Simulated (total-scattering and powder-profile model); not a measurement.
# Lines and peaks in the powder pattern of EuTiO₃

EuTiO₃ in the tetragonal space group I4/mcm, with a = 5.481 Å and c = 7.876 Å (computed by DFT). The scan is simulated, not measured: kinematic lines for X-rays of 0.4592 Å, an instrument's peak width, crystallites of 60 nm and a microstrain of 0.05 %, a background and counting noise; each point is the mean of five steps.

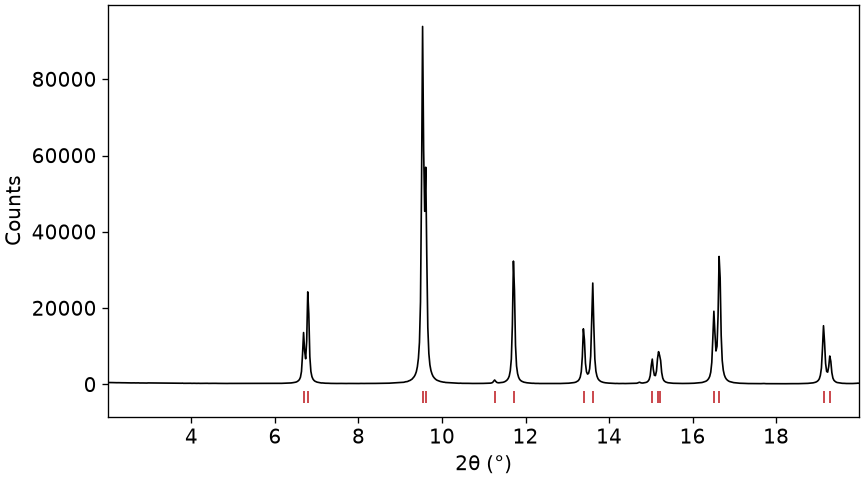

The ticks mark the lines that reach 0.4 % of the strongest. Of the 14 that reach 3 % of the strongest, 13 form maxima of their own and one merges with a neighbour. The highest peak, at 9.54°, is (112) with d = 2.762 Å.
